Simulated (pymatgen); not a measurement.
# Reading strain from powder lines: CdAg

CdAg, orthorhombic, space group Cmmm (No. 65); a = 3.361 Å, b = 4.799 Å and c = 4.693 Å (computed by DFT). Kinematic patterns for Cu Kα₁ radiation (1.5406 Å), computed for this cell and for copies with all axes scaled by −2.0 % and −1.0 %.

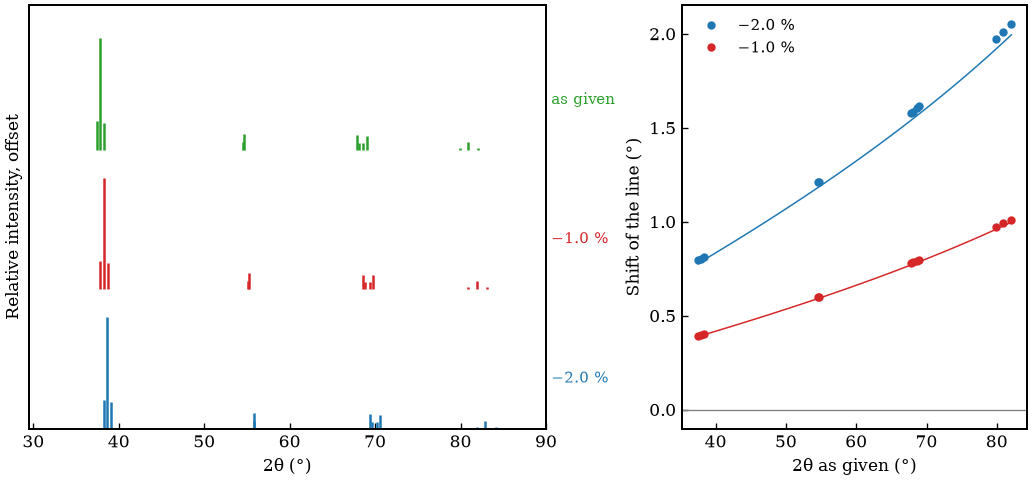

When every axis shrinks by 2.0 %, (020) at 37.45° moves by 0.79° and (004) at 82.06° by 2.05°. Differentiating Bragg's law gives Δ(2θ) = −2 tan θ · Δd/d (the curves on the right), so the same strain shifts lines at high angles most. That's why lattice constants are best taken from them. The run says nothing on whether this crystal structure is the stable one.

Measured cost of the runs behind these results (pymatgen, X-ray powder pattern, CdAg): 3 runs, 2.2 to 2.8 s each, on 1 thread of Intel Xeon Platinum 8488C (Sapphire Rapids), shared host.
